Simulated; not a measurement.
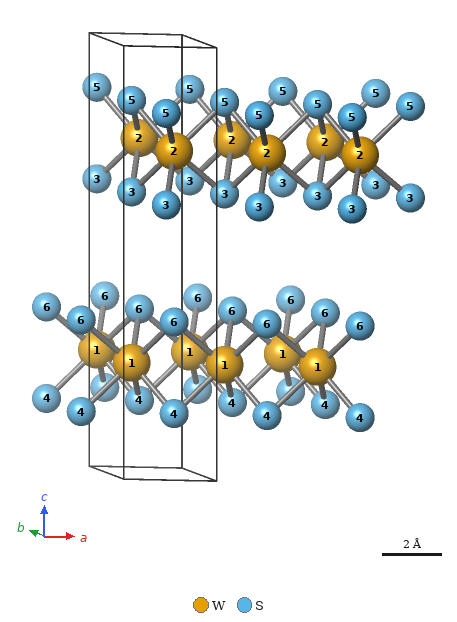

**Figure 1.** The structure (ball-and-stick view of the cell of the calculation, repeated 3 × 2 × 1, seen slightly off an axis; bonded neighbours outside the cell are drawn too; atoms are numbered from 1 in the order of the input).

# WS₂: single-point calculation

- system: WS₂ (P6₃/mmc, 6 atoms in the cell)
- method: DFT, PBE, plane waves, PAW, spin-polarised

The structure derives from a Materials Project entry. Some settings of this run were made unusual or wrong on purpose. Figures and captions count atoms from 1; the log counts them from 0 in places.

**What the program printed**
```
Engine: dft, x86_64-unknown-linux-gnu
Pseudopotentials: kind: paw
Pseudopotential: W, paw, valence charge 14, recommended cutoff 420 eV (normal), W.paw
Pseudopotential: S, paw, valence charge 6, recommended cutoff 420 eV (normal), S.paw
Functional definition: PBE
  parameter kappa = 0.804
  parameter beta = 0.06672455060314922
  exchange = pbe_x(kappa = kappa, mu = beta*pi^2/3)
  correlation = pbe_c(beta = beta)
Crystal: 6 atoms, lattice volume = 130.874 Å³
Basis set: ecut = 420 eV, 2593 PW (Γ), exchange–correlation on 48×48×200 points (8 copies of the dense FFT grid, shifted against one another)
Bands: 36, of which v1, the nominal top of the filled ones, is band 26 counted from 1 (25 counted from 0)
Symmetry: 24 space group operations
Space group: P63/mmc (ITA 194), of the structure as read, at distance tolerance 5.1e-5 Å
Magnetic group: BNS 194.263 (UNI 1493), of the structure as read, at distance tolerance 5.1e-5 Å
k-points: 38 of 288
Non-local potential: W, projectors of the file, l = 0: 3, l = 1: 2, l = 2: 2, l = 3: 1
Non-local potential: S, projectors of the file, l = 0: 2, l = 1: 2, l = 2: 2
PAW form: soft (Blöchl's): semilocal exchange-correlation on the pseudo side does not see the compensation charge
PAW one-centre angular grid: W, 590 points (default); XC on 64 Gauss nodes
PAW one-centre angular grid: S, 110 points (default); XC on 64 Gauss nodes
Initial density: superposition of atomic densities (chi_scale 0.1, normalization cell)
Starting moments: Σ|m| = 7 μB on 6 of 6 sites
Initial wavefunctions: pseudopotential atomic-orbital guess
Functional: x = pbe(κ = 0.804, μ = 0.2195149727645171), c = pbe(β = 0.06672455060314922)
SCF iter   1: F=—  HF=-24370.084852 eV  |F-HF|=—  |Δ(HF+E_count)|=         —  Δρ=2.48e-2 (↑2.22e-2 ↓2.48e-2)  dr2=2.20e0  dr2_m=4.40e-1  M=7.000 μB ∫|m|=7.002 μB  β_m=0.30  ethr=3.10e-3  ⟨swp⟩=8.3  Hψ=13528  notcnv=0
Mixer restart at iter 1: flushing history
preconditioner: auto → none  [metal: Δε(μ)=0.007 eV  Ē_g=9.011 eV  σ=0.020 eV  W_gap=0.19  n_scr=28 (ndim 8)  ℏωp=19.5 eV  f_vac=0.163  D(μ)=10.34/eV (n_scr^D=106)  sad-step TF]
SCF iter   2: F=—  HF=-24382.214744 eV  |F-HF|=—  |Δ(HF+E_count)|=         —  Δρ=4.16e-2 (↑4.16e-2 ↓4.14e-2)  dr2=1.76e0  dr2_m=1.77e0  M=0.000 μB ∫|m|=0.186 μB  β_m=0.30  ethr=3.10e-3  ⟨swp⟩=1.1  Hψ=3353  notcnv=0
Mixer restart at iter 2: flushing history
preconditioner: auto → Resta (q_TF=auto, 2.339 Å⁻¹)  ε∞=5.2  [insulator: Δε(μ)=0.975 eV  Ē_g=9.490 eV  σ=0.020 eV  W_gap=1.00  n_scr=28 (ndim 8)  ℏωp=19.5 eV  f_vac=0.161  D(μ)=0.00/eV (n_scr^D=0)  ε∞_Penn≈5.2]
spin=Collinear: Resta preconditioning applied to the charge; magnetization (m = ρ↑ − ρ↓) channel mixes plain (no charge-response kernel on spin).
SCF iter   3: F=—  HF=-24382.453068 eV  |F-HF|=—  |Δ(HF+E_count)|=   2.38e-1  Δρ=2.94e-2 (↑2.94e-2 ↓2.94e-2)  dr2=8.81e-1  dr2_m=8.71e-1  M=0.000 μB ∫|m|=0.138 μB  β_m=0.65  ethr=3.10e-3  ⟨swp⟩=1.5  Hψ=3053  notcnv=0  defer=140
SCF iter   4: F=—  HF=-24382.880812 eV  |F-HF|=—  |Δ(HF+E_count)|=   4.28e-1  Δρ=2.34e-3 (↑2.34e-3 ↓2.04e-3)  dr2=2.61e-2  dr2_m=3.44e-4  M=0.000 μB ∫|m|=0.017 μB  β_m=0.82  ethr=1.69e-3  ⟨swp⟩=2.7  Hψ=5166  notcnv=0  defer=145
SCF iter   5: F=—  HF=-24382.881245 eV  |F-HF|=—  |Δ(HF+E_count)|=   4.33e-4  Δρ=4.88e-4 (↑4.38e-4 ↓4.88e-4)  dr2=3.54e-3  dr2_m=8.18e-6  M=0.000 μB ∫|m|=0.004 μB  β_m=0.87  ethr=5.02e-5  ⟨swp⟩=2.5  Hψ=5328  notcnv=0  defer=184
SCF iter   6: F=—  HF=-24382.882426 eV  |F-HF|=—  |Δ(HF+E_count)|=   1.18e-3  Δρ=1.98e-4 (↑1.98e-4 ↓1.92e-4)  dr2=7.21e-4  dr2_m=8.48e-7  M=0.000 μB ∫|m|=0.001 μB  β_m=0.94  ethr=6.80e-6  ⟨swp⟩=2.0  Hψ=4029  notcnv=0  defer=184
SCF iter   7: F=—  HF=-24382.882886 eV  |F-HF|=—  |Δ(HF+E_count)|=   4.60e-4  Δρ=7.54e-5 (↑6.23e-5 ↓7.54e-5)  dr2=5.44e-5  dr2_m=1.48e-7  M=0.000 μB ∫|m|=0.000 μB  β_m=0.96  ethr=1.39e-6  ⟨swp⟩=2.0  Hψ=4106  notcnv=0  defer=184
SCF iter   8: F=—  HF=-24382.882947 eV  |F-HF|=—  |Δ(HF+E_count)|=   6.07e-5  Δρ=3.12e-5 (↑2.59e-5 ↓3.12e-5)  dr2=1.04e-5  dr2_m=1.57e-8  M=0.000 μB ∫|m|=0.000 μB  β_m=0.98  ethr=1.05e-7  ⟨swp⟩=2.0  Hψ=4026  notcnv=0  defer=184
SCF iter   9: F=—  HF=-24382.882953 eV  |F-HF|=—  |Δ(HF+E_count)|=   6.32e-6  Δρ=1.18e-5 (↑1.18e-5 ↓1.11e-5)  dr2=1.54e-6  dr2_m=6.24e-10  M=0.000 μB ∫|m|=0.000 μB  β_m=0.99  ethr=1.99e-8  ⟨swp⟩=2.2  Hψ=4252  notcnv=0  defer=184
SCF iter  10: F=—  HF=-24382.882954 eV  |F-HF|=—  |Δ(HF+E_count)|=   9.24e-7  Δρ=2.39e-6 (↑2.39e-6 ↓2.02e-6)  dr2=2.78e-8  dr2_m=4.13e-10  M=0.000 μB ∫|m|=0.000 μB  β_m=0.99  ethr=2.97e-9  ⟨swp⟩=2.1  Hψ=3963  notcnv=0  defer=184
SCF iter  11: F=-24382.882954 eV  HF=-24382.882954 eV  |F-HF|=1.67e-10  |Δ(HF+E_count)|=   5.61e-8  Δρ=6.43e-7 (↑6.43e-7 ↓6.06e-7)  dr2=3.75e-9  dr2_m=1.69e-11  M=0.000 μB ∫|m|=0.000 μB  ethr=5.34e-11  ⟨swp⟩=9.3  Hψ=11379  notcnv=0
SCF 1 converged in 11 iterations: F = -24382.882954 eV  dr2 = 3.75e-9
  greatest PAW one-centre occupation: 1.000 electrons in one spin orbital (limit 2), on the W atom at site 1 (counted from 0), in its partial waves of l = 0
```

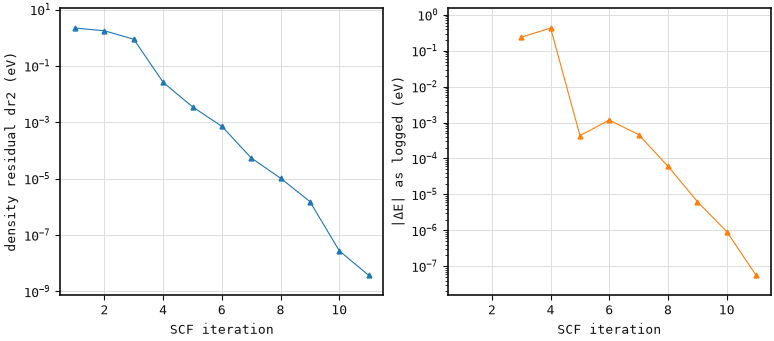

**Figure 2.** Convergence of the self-consistent field: density residual dr2 and size of the energy change against the SCF iteration. The residual falls at every step.

```
WARN: the starting moments were not kept: the SCF closed with an absolute magnetisation of 1.4e-6 μB, where they sum to 7 μB in size (6 sites). That is at most 0.1 of that sum. Measured as dr2_m measures the in/out step, that magnetisation stands 1.4e-13 eV from none, at or under the dr2_threshold of 1.0e-7 eV: it is no larger than a step whose dr2_m would equal this threshold. The system may hold no moment; this SCF shows only that its start led to no more than that. To try another start: raise the starting moments (crystal.atoms[].spin, magnetization.per_species, magnetization.initial_magnetization, or on a non-collinear deck that types none of these the spinor_matrix: blocks that start its atoms; where the total moment is fixed, keep their sum and leave initial_magnetization as it is; typed ones take the place of any that the run laid by itself, positive ones on a crystal's lanthanoids without a Hubbard term where scf.initial_density.shell_occupations: [] is typed) or, if the notice of its spin-set hold's release reads "site moments contracting" or "site moments show no strong build", lengthen the hold (scf.mixing.spin_hold: { on: { confirm: 4 } }). Each may lead to a state that holds a moment. A second SCF, from the converged charge density, with the starting moments and any scf.initial_density.shell_occupations laid on it anew, would have followed, and was not run: the deck does not ask for one (magnetization.retry_lost_moments is false, the default). To let it run, set magnetization.retry_lost_moments: true and run the deck again, where that key's refused combinations let it; where memory then withholds it, that run's warning says so.
SCF converged after 11 iterations
Magnetization: 0.0000 μB (26.0000 up, 26.0000 down)
Absolute magnetization: 0.0000 μB (∫|ρ↑−ρ↓|, with the PAW one-centre terms)
Spin contamination: 0.0000 ħ² per cell (⟨S²⟩ above its minimum at these occupations)
Per-site moments (μB) at R_I (Å): [(1.8111611014879245e-7, 0.9981840296066451), (1.8111611015571546e-7, 0.9981840296066451), (-9.10162605018421e-8, 0.9981840296066451), (-9.101626052524254e-8, 0.9981840296066451), (-9.101626053110357e-8, 0.9981840296066451), (-9.10162604652768e-8, 0.9981840296066452)]
Free energy (F): -24382.882954 eV
Harris-Foulkes:  -24382.882954 eV  (|F-HF|=1.67e-10)
Internal energy: -24382.882954 eV  (E = F + TS)
E sigma→0 (E₀):  -24382.882954 eV
Fermi energy:    8.952571 eV
--- Per-component energies (eV) ---
  E_band       = -533.491893
  E_kinetic    = 1329.985305
  E_local      = -5419.325823  (includes V_loc(G=0)·N_el)
  E_nonlocal   = 114.493216
  E_hartree    = 2270.018725
  E_xc         = -923.279370
  E_vxc        = -828.637965  (∫ρ·V_xc dr)
  E_paw        = -19526.112738  (= ΣΔE_a)
  E_vpaw       = -270.040457  (= ΣTr[D̂ρ^β])
  E_aug_tail   = -0.000119  (compensation charges beyond the density's cutoff)
  E_ewald      = -2228.662149
  E_smearing   = -0.000000  (= −TS)
  E_closure    = 0.000000  (closes the sum)
  Σ components = -24382.882954   (vs F -24382.882954, Δ=0.00e0)
--- Forces (eV/Å), atoms counted from 1 ---
  atom   1  W     -0.00000000     0.00000000     0.00000000
  atom   2  W      0.00000000    -0.00000000     0.00000000
  atom   3  S     -0.00000000     0.00000000     0.00001423
  atom   4  S      0.00000000    -0.00000000     0.00001423
  atom   5  S     -0.00000000     0.00000000    -0.00001423
  atom   6  S      0.00000000    -0.00000000    -0.00001423
  max |Σ_I F_I| component: 9.25e-18 eV/Å
--- Stress (GPa, compression-positive) ---
       -0.003742      -0.000000       0.000000
       -0.000000      -0.003742       0.000000
        0.000000       0.000000       0.002801
  P = ⅓ Tr σ = -0.0016 GPa (-0.016 kbar)
--- Band table (eV; the first three rows and the last of 76) ---
  k-point 0 ↑: bands = ["-66.0053", "-66.0053", "-30.2773", "-30.2773", "-30.1294", "-30.1294", "-30.1294", "-30.1294", "-6.7732", "-6.7576", "-5.1591", "-5.1254", "1.5703", "1.7269", "5.1189", "5.1189", "5.1195", "5.1195", "5.5898", "6.1530", "6.3422", "6.3422", "6.3444", "6.3444", "7.7261", "8.1388", "10.8312", "10.8312", "10.8320", "10.8320", "10.9752", "10.9752", "10.9862", "10.9862", "12.9872", "13.3184"]
  k-point 1 ↑: bands = ["-66.0053", "-66.0053", "-30.2773", "-30.2773", "-30.1294", "-30.1294", "-30.1294", "-30.1294", "-6.7655", "-6.7655", "-5.1422", "-5.1422", "1.6463", "1.6463", "5.1192", "5.1192", "5.1192", "5.1192", "5.8466", "5.8466", "6.3433", "6.3433", "6.3433", "6.3433", "7.9605", "7.9605", "10.8316", "10.8316", "10.8316", "10.8316", "10.9807", "10.9807", "10.9807", "10.9807", "13.1465", "13.1465"]
  k-point 2 ↑: bands = ["-66.0043", "-66.0043", "-30.2733", "-30.2733", "-30.1518", "-30.1517", "-30.1346", "-30.1346", "-6.6600", "-6.6444", "-5.1169", "-5.0843", "1.7064", "1.8629", "4.8226", "4.8238", "5.2297", "5.2306", "5.2882", "5.6080", "6.1640", "6.1666", "6.4594", "6.6738", "7.6990", "8.0382", "10.6536", "10.7188", "10.7536", "10.7829", "10.8732", "10.8865", "11.0408", "11.0452", "13.4719", "13.8371"]
  k-point 37 ↓: bands = ["-65.9870", "-65.9870", "-30.3729", "-30.3729", "-30.3406", "-30.3406", "-30.2095", "-30.2095", "-4.3590", "-4.3590", "-4.2428", "-4.2428", "2.2383", "2.2383", "2.6361", "2.6361", "3.5031", "3.5031", "4.0827", "4.0827", "4.7367", "4.7367", "5.5962", "5.5962", "7.9581", "7.9581", "9.7669", "9.7669", "11.2923", "11.2923", "11.9627", "11.9627", "13.4215", "13.4215", "14.6011", "14.6011"]
```

The run was set up as follows.

**Input file**
```yaml
crystal:
  lattice:
    - [3.1877751337, 2.9e-09, 0.0]
    - [-1.5938875694, 2.7606942459, 0.0]
    - [0.0, 0.0, 14.8712532005]
  atoms:
    - { symbol: W, position: [0.3333333333, 0.6666666667, 0.25] }
    - { symbol: W, position: [0.6666666667, 0.3333333333, 0.75] }
    - { symbol: S, position: [0.3333333333, 0.6666666667, 0.6443539202] }
    - { symbol: S, position: [0.6666666667, 0.3333333333, 0.1443539202] }
    - { symbol: S, position: [0.3333333333, 0.6666666667, 0.8556460798] }
    - { symbol: S, position: [0.6666666667, 0.3333333333, 0.3556460798] }
basis:
  ecutwfc: 420
kpoints:
  mp_grid: { grid: [12, 12, 2] }
hamiltonian:
  xc: pbe
scf:
  occupations: { method: gaussian, width: 0.02 }
  max_iter: 50
output:
  forces: true
  eigenvalues: true
  stress: true
magnetization:
  spin_polarized: true
  initial_magnetization: 7
```

Launch command:
```bash
dft run input.yaml --threads 8 --pin off --max-ram 20480MiB --backend cpu --events-out ev --progress --plain --runs-dir out
```

**Outcome**

- outcome: converged
- space group (tolerance 0.01 Å): P6₃/mmc (194)
- electrons treated: 52
- free energy: −24382.8830 eV
- Fermi energy: 8.953 eV
- gap on the k-point mesh: 1.63 eV
- net moment of the cell: 0.00 μB
- integrated absolute moment: 0.00 μB
- pressure: 0.00 GPa
- largest force (length of the vector): under 0.001 eV/Å
- hardware: 8 threads of Intel Xeon (Sapphire Rapids), 32 GiB of memory available, shared host
- wall time: 2.6 s (CPU time 18 s)
- peak memory: 0.78 GiB

**Remarks**

The input was spoiled on purpose: an impossible spin (`magnetization`). It did no harm here: the run converged to the energy of the sound run within 1 meV per atom. Warnings of the run: some starting moments were not kept.
